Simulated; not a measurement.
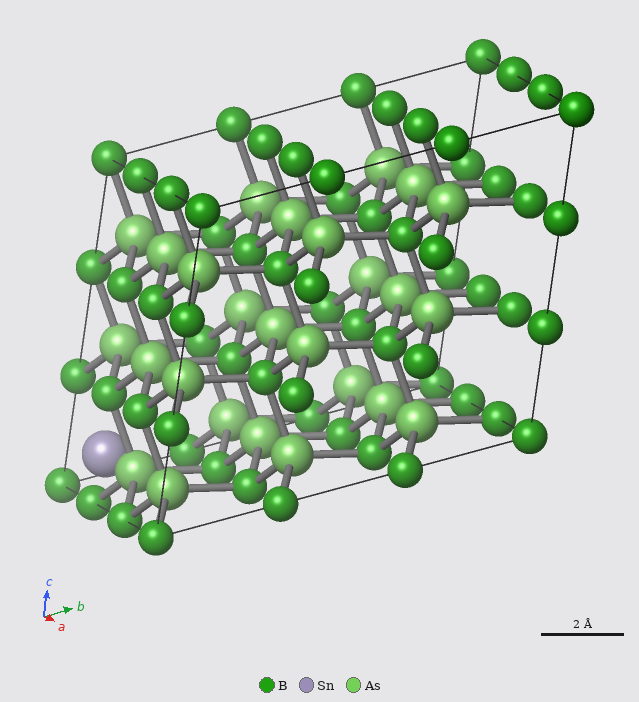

*The input geometry (ball-and-stick view of the cell of the calculation, seen slightly off an axis).*

**Field-gradient calculation of SnB₂₇As₂₆ (charge −1) (part 1 of 3)**

The run: field-gradient calculation of SnB₂₇As₂₆ (defect cell, 54 atoms in the cell, total charge −1). Method and program: DFT, PBE, plane waves, PAW, no spin polarisation.

The structure derives from an entry of the Crystallography Open Database.

## Input
```yaml
crystal:
  lattice:
    - [0.0, 7.1655, 7.1655]
    - [7.1655, 0.0, 7.1655]
    - [7.1655, 7.1655, 0.0]
  atoms:
    - { symbol: B, position: [0.0, 0.0, 0.0] }
    - { symbol: B, position: [0.0, 0.0, 0.3333333333] }
    - { symbol: B, position: [0.0, 0.0, 0.6666666667] }
    - { symbol: B, position: [0.0, 0.3333333333, 0.0] }
    - { symbol: B, position: [0.0, 0.3333333333, 0.3333333333] }
    - { symbol: B, position: [0.0, 0.3333333333, 0.6666666667] }
    - { symbol: B, position: [0.0, 0.6666666667, 0.0] }
    - { symbol: B, position: [0.0, 0.6666666667, 0.3333333333] }
    - { symbol: B, position: [0.0, 0.6666666667, 0.6666666667] }
    - { symbol: B, position: [0.3333333333, 0.0, 0.0] }
    - { symbol: B, position: [0.3333333333, 0.0, 0.3333333333] }
    - { symbol: B, position: [0.3333333333, 0.0, 0.6666666667] }
    - { symbol: B, position: [0.3333333333, 0.3333333333, 0.0] }
    - { symbol: B, position: [0.3333333333, 0.3333333333, 0.3333333333] }
    - { symbol: B, position: [0.3333333333, 0.3333333333, 0.6666666667] }
    - { symbol: B, position: [0.3333333333, 0.6666666667, 0.0] }
    - { symbol: B, position: [0.3333333333, 0.6666666667, 0.3333333333] }
    - { symbol: B, position: [0.3333333333, 0.6666666667, 0.6666666667] }
    - { symbol: B, position: [0.6666666667, 0.0, 0.0] }
    - { symbol: B, position: [0.6666666667, 0.0, 0.3333333333] }
    - { symbol: B, position: [0.6666666667, 0.0, 0.6666666667] }
    - { symbol: B, position: [0.6666666667, 0.3333333333, 0.0] }
    - { symbol: B, position: [0.6666666667, 0.3333333333, 0.3333333333] }
    - { symbol: B, position: [0.6666666667, 0.3333333333, 0.6666666667] }
    - { symbol: B, position: [0.6666666667, 0.6666666667, 0.0] }
    - { symbol: B, position: [0.6666666667, 0.6666666667, 0.3333333333] }
    - { symbol: B, position: [0.6666666667, 0.6666666667, 0.6666666667] }
    - { symbol: Sn, position: [0.0833333333, 0.0833333333, 0.0833333333] }
    - { symbol: As, position: [0.0833333333, 0.0833333333, 0.4166666667] }
    - { symbol: As, position: [0.0833333333, 0.0833333333, 0.75] }
    - { symbol: As, position: [0.0833333333, 0.4166666667, 0.0833333333] }
    - { symbol: As, position: [0.0833333333, 0.4166666667, 0.4166666667] }
    - { symbol: As, position: [0.0833333333, 0.4166666667, 0.75] }
    - { symbol: As, position: [0.0833333333, 0.75, 0.0833333333] }
    - { symbol: As, position: [0.0833333333, 0.75, 0.4166666667] }
    - { symbol: As, position: [0.0833333333, 0.75, 0.75] }
    - { symbol: As, position: [0.4166666667, 0.0833333333, 0.0833333333] }
    - { symbol: As, position: [0.4166666667, 0.0833333333, 0.4166666667] }
    - { symbol: As, position: [0.4166666667, 0.0833333333, 0.75] }
    - { symbol: As, position: [0.4166666667, 0.4166666667, 0.0833333333] }
    - { symbol: As, position: [0.4166666667, 0.4166666667, 0.4166666667] }
    - { symbol: As, position: [0.4166666667, 0.4166666667, 0.75] }
    - { symbol: As, position: [0.4166666667, 0.75, 0.0833333333] }
    - { symbol: As, position: [0.4166666667, 0.75, 0.4166666667] }
    - { symbol: As, position: [0.4166666667, 0.75, 0.75] }
    - { symbol: As, position: [0.75, 0.0833333333, 0.0833333333] }
    - { symbol: As, position: [0.75, 0.0833333333, 0.4166666667] }
    - { symbol: As, position: [0.75, 0.0833333333, 0.75] }
    - { symbol: As, position: [0.75, 0.4166666667, 0.0833333333] }
    - { symbol: As, position: [0.75, 0.4166666667, 0.4166666667] }
    - { symbol: As, position: [0.75, 0.4166666667, 0.75] }
    - { symbol: As, position: [0.75, 0.75, 0.0833333333] }
    - { symbol: As, position: [0.75, 0.75, 0.4166666667] }
    - { symbol: As, position: [0.75, 0.75, 0.75] }
  symmetry: { detect: false }
total_charge: -1
kpoints:
  mp_grid: { grid: [2, 2, 2] }
scf:
  occupations: { method: fermi_dirac, width: 0.01 }
  eigensolver: { kind: davidson }
  initial_density: { chi_scale: 0.3 }
hamiltonian:
  xc: pbe
  pseudopotentials: { kind: paw }
output:
  forces: true
  stress: true
  populations: true
  efg:
    quadrupole_moments_barn: { B: 0.04059, Sn: -0.132, As: 0.311 }
    contact_densities: true
```

Command:
```bash
dft run input.yaml --threads 4 --pin off --max-ram 8192MiB --backend cpu --events-out ev --progress --plain --runs-dir out
```

## The program's output
```
Sn: output.efg is read without spin–orbit coupling, which moves field gradients at and beside such atoms by some per cent and up to a factor of two; PAW files take it under magnetization.noncollinear and magnetization.spin_orbit
Engine: dft, x86_64-unknown-linux-gnu
Pseudopotentials: kind: paw
Pseudopotential: B, paw, valence charge 3, recommended cutoff 420 eV (normal), B.paw
Pseudopotential: Sn, paw, valence charge 14, recommended cutoff 420 eV (normal), Sn.paw
Pseudopotential: As, paw, valence charge 15, recommended cutoff 420 eV (normal), As.paw
Functional definition: PBE
  parameter kappa = 0.804
  parameter beta = 0.06672455060314922
  exchange = pbe_x(kappa = kappa, mu = beta*pi^2/3)
  correlation = pbe_c(beta = beta)
Crystal: 54 atoms, lattice volume = 735.816 Å³
Basis set: ecut = 420 eV, 14331 PW (Γ), exchange–correlation on 144×144×144 points (8 copies of the dense FFT grid, shifted against one another)
Bands: 297, of which v1, the nominal top of the filled ones, is band 243 counted from 1 (242 counted from 0)
Symmetry: 1 space group operations
k-points: 8
Non-local potential: B, projectors of the file, l = 0: 2, l = 1: 2, l = 2: 1
Non-local potential: Sn, projectors of the file, l = 0: 2, l = 1: 2, l = 2: 2, l = 3: 2
Non-local potential: As, projectors of the file, l = 0: 2, l = 1: 2, l = 2: 3, l = 3: 1
PAW form: soft (Blöchl's): semilocal exchange-correlation on the pseudo side does not see the compensation charge
PAW one-centre angular grid: B, 110 points (default); XC on 64 Gauss nodes
PAW one-centre angular grid: Sn, 590 points (default); XC on 64 Gauss nodes
PAW one-centre angular grid: As, 590 points (default); XC on 64 Gauss nodes
Initial density: superposition of atomic densities (chi_scale 0.3, normalization cell, long waves kept (reshape's long-wave potential 0.21 eV rms))
Initial wavefunctions: pseudopotential atomic-orbital guess
Functional: x = pbe(κ = 0.804, μ = 0.2195149727645171), c = pbe(β = 0.06672455060314922)
SCF iter   1: F=—  HF=-136505.752613 eV  |F-HF|=—  |Δ(HF+E_count)|=         —  Δρ=8.81e-2  dr2=9.03e1  ethr=1.00e-1  ⟨swp⟩=4.2  Hψ=6872  notcnv=0
preconditioner: auto → Resta (q_TF=auto, 2.546 Å⁻¹)  ε∞=4.6  [insulator: Δε(μ)=1.676 eV  Ē_g=10.665 eV  σ=0.010 eV  W_gap=1.00  n_scr=180 (ndim 8)  ℏωp=20.1 eV  f_vac=0.000  D(μ)=0.00/eV (n_scr^D=0)  ε∞_Penn≈4.6]
SCF iter   2: F=—  HF=-136483.253942 eV  |F-HF|=—  |Δ(HF+E_count)|=    2.25e1  Δρ=3.77e-2  dr2=1.43e1  ethr=1.86e-2  ⟨swp⟩=5.1  Hψ=5791  notcnv=0  defer=3
iter 3 solved again at ethr=1.99e-4 eV; its pass at ethr=2.94e-3 eV (dr2=9.66e-1 eV) is discarded
SCF iter   3: F=—  HF=-136480.021975 eV  |F-HF|=—  |Δ(HF+E_count)|=    3.23e0  Δρ=1.16e-2  dr2=9.65e-1  ethr=1.99e-4  ⟨swp⟩=11.6  Hψ=12249  notcnv=2  defer=60
SCF iter   4: F=—  HF=-136479.897805 eV  |F-HF|=—  |Δ(HF+E_count)|=   1.24e-1  Δρ=3.90e-3  dr2=1.51e-1  ethr=1.99e-4  ⟨swp⟩=8.8  Hψ=5494  notcnv=5  defer=26
SCF iter   5: F=—  HF=-136479.913547 eV  |F-HF|=—  |Δ(HF+E_count)|=   1.57e-2  Δρ=1.23e-3  dr2=1.04e-2  ethr=3.12e-5  ⟨swp⟩=11.5  Hψ=6825  notcnv=4  defer=26
SCF iter   6: F=—  HF=-136479.921762 eV  |F-HF|=—  |Δ(HF+E_count)|=   8.21e-3  Δρ=4.29e-4  dr2=1.26e-3  ethr=2.13e-6  ⟨swp⟩=10.2  Hψ=7946  notcnv=3  defer=47
SCF iter   7: F=—  HF=-136479.922300 eV  |F-HF|=—  |Δ(HF+E_count)|=   5.38e-4  Δρ=9.91e-5  dr2=8.18e-5  ethr=2.60e-7  ⟨swp⟩=4.5  Hψ=6407  notcnv=0  defer=52
SCF iter   8: F=—  HF=-136479.922249 eV  |F-HF|=—  |Δ(HF+E_count)|=   5.19e-5  Δρ=2.26e-5  dr2=3.80e-6  ethr=1.68e-8  ⟨swp⟩=5.2  Hψ=5964  notcnv=0  defer=49
SCF iter   9: F=—  HF=-136479.922250 eV  |F-HF|=—  |Δ(HF+E_count)|=   1.25e-6  Δρ=9.16e-6  dr2=5.63e-7  ethr=7.83e-10  ⟨swp⟩=5.0  Hψ=6475  notcnv=0  defer=40
SCF iter  10: F=-136479.922250 eV  HF=-136479.922250 eV  |F-HF|=9.53e-8  |Δ(HF+E_count)|=   5.45e-7  Δρ=3.09e-6  dr2=7.22e-8  ethr=1.16e-10  ⟨swp⟩=4.0  Hψ=5870  notcnv=0  defer=32
the search or the solves at the SCF's close seem to have found levels that the self-consistency loop had missed (the run counts 2). By its estimate they hold under 1e-12 electrons; where the run keeps them, the occupations were computed again with them
SCF 1 converged in 10 iterations: F = -136479.922250 eV  dr2 = 7.22e-8
  Residual-converged pass: ⟨swp⟩=3.0  Hψ=4847  notcnv=0  max |occ|·‖R‖ = 6.3e-6 eV (tolerance 6.7e-6 eV)  dr2=7.24e-8  dr2_onsite=1.35e-8  max |Δocc| = 0.0e0
  greatest PAW one-centre occupation: 0.999 electrons in one spin orbital (limit 2), on the As atom at site 29 (counted from 0), in its partial waves of l = 2
```

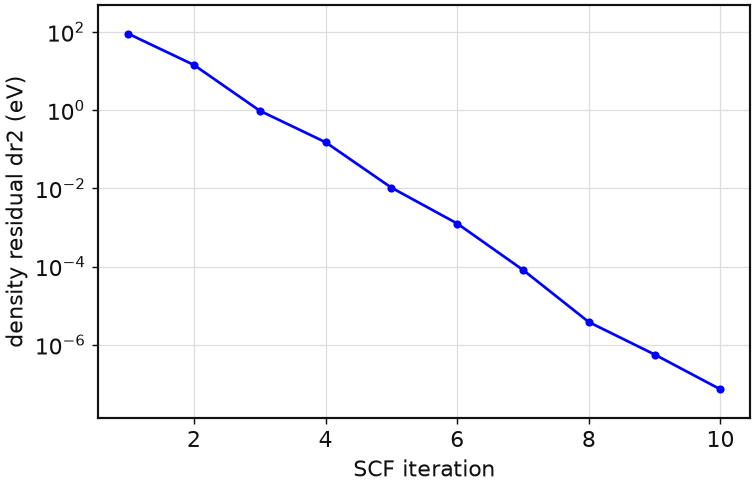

*Convergence of the self-consistent field: density residual dr2 against the SCF iteration.*

The residual falls at every step.

```
SCF converged after 10 iterations
Free energy (F): -136479.922250 eV
Harris-Foulkes:  -136479.922250 eV  (|F-HF|=9.53e-8)
Internal energy: -136479.922250 eV  (E = F + TS)
E sigma→0 (E₀):  -136479.922250 eV
Fermi energy:    11.984194 eV
--- Per-component energies (eV) ---
  E_band       = -5469.397804
  E_kinetic    = 4222.264369
  E_local      = -44813.648836  (includes V_loc(G=0)·N_el)
  E_nonlocal   = -17121.235705
  E_hartree    = 24959.280500
  E_xc         = -3326.444320
  E_vxc        = -3212.849549  (∫ρ·V_xc dr)
  E_paw        = -54016.469153  (= ΣΔE_a)
  E_vpaw       = 5537.502474  (= ΣTr[D̂ρ^β])
  E_aug_tail   = 0.000177  (compensation charges beyond the density's cutoff)
  E_ewald      = -46383.669282
  E_smearing   = -0.000000  (= −TS)
  E_closure    = -0.000000  (closes the sum)
  E_deformation_potential = -17.515078  (in the stress; not in F)
  Σ components = -136479.922250   (vs F -136479.922250, Δ=0.00e0)
--- Forces (eV/Å), atoms counted from 1 ---
  atom   1  B     -1.50097403    -1.50097382    -1.50097462
  atom   2  B      1.50097405     1.50097498    -1.50097443
  atom   3  B     -0.00000117    -0.00000137     0.28040701
  atom   4  B      1.50097463    -1.50097433     1.50097429
  atom   5  B     -0.03482799     0.04962512     0.04962376
  atom   6  B     -0.04962527     0.03482763     0.04962618
  atom   7  B     -0.00000076     0.28040670    -0.00000066
  atom   8  B     -0.04962391     0.04962540     0.03482789
  atom   9  B     -0.28040731    -0.00000058     0.00000080
  atom  10  B     -1.50097468     1.50097507     1.50097413
  atom  11  B      0.04962638    -0.03482694     0.04962509
  atom  12  B      0.03482631    -0.04962636     0.04962722
  atom  13  B      0.04962443     0.04962458    -0.03482807
  atom  14  B      0.00000005     0.00000252    -0.00000080
  atom  15  B     -0.04962578    -0.04962609    -0.03482663
  atom  16  B      0.03482826     0.04962509    -0.04962459
  atom  17  B     -0.04962485    -0.03482718    -0.04962552
  atom  18  B     -0.00520123     0.00520012     0.00520035
  atom  19  B      0.28040674    -0.00000036    -0.00000020
  atom  20  B      0.04962664    -0.04962558     0.03482629
  atom  21  B     -0.00000051    -0.28040718     0.00000040
  atom  22  B      0.04962517     0.03482809    -0.04962491
  atom  23  B     -0.03482665    -0.04962504    -0.04962551
  atom  24  B      0.00519950    -0.00520171     0.00520032
  atom  25  B      0.00000026     0.00000030    -0.28040680
  atom  26  B      0.00520037     0.00520077    -0.00520115
  atom  27  B     -0.00520031    -0.00520127    -0.00519966
  atom  28  Sn    -0.00000086     0.00000018     0.00000077
  atom  29  As    -0.02337730    -0.02337852    -0.42593324
  atom  30  As     0.02337958     0.02337796    -0.42593288
  atom  31  As    -0.02337794    -0.42593302    -0.02337747
  atom  32  As     0.04600961    -0.04600805    -0.04600940
  atom  33  As     0.42593249     0.02337729    -0.02337926
  atom  34  As     0.02337834    -0.42593348     0.02337842
  atom  35  As     0.42593230    -0.02337875     0.02337773
  atom  36  As     0.04860575    -0.04860476    -0.04860546
  atom  37  As    -0.42593302    -0.02337907    -0.02337747
  atom  38  As    -0.04600779     0.04600889    -0.04600836
  atom  39  As     0.02337792     0.42593325    -0.02337847
  atom  40  As    -0.04600906    -0.04600867     0.04600881
  atom  41  As     0.04600843     0.04600814     0.04600822
  atom  42  As     0.00000055     0.00000043    -0.03458043
  atom  43  As     0.02337806    -0.02337887     0.42593222
  atom  44  As    -0.00000001    -0.03457986    -0.00000040
  atom  45  As     0.03458060     0.00000005    -0.00000007
  atom  46  As    -0.42593302     0.02337789     0.02337927
  atom  47  As    -0.02337794     0.42593291     0.02337760
  atom  48  As    -0.04860536     0.04860520    -0.04860504
  atom  49  As    -0.02337887     0.02337736     0.42593227
  atom  50  As    -0.03458004     0.00000071     0.00000033
  atom  51  As    -0.00000058     0.03458147     0.00000064
  atom  52  As    -0.04860564    -0.04860474     0.04860568
  atom  53  As    -0.00000019     0.00000060     0.03458030
  atom  54  As     0.04860514     0.04860488     0.04860533
  max |Σ_I F_I| component: 2.01e-6 eV/Å
--- Stress (GPa, compression-positive) ---
        4.366164      -0.000000       0.000001
       -0.000000       4.366164       0.000001
        0.000001       0.000001       4.366164
  P = ⅓ Tr σ = 4.3662 GPa (43.662 kbar)
```

The run behind this (54 atoms in its input) took 72 s on 4 threads of Intel Xeon Platinum 8488C (Sapphire Rapids), with a peak memory of 5.1 GiB. The host was shared with other jobs. The program was a development build.
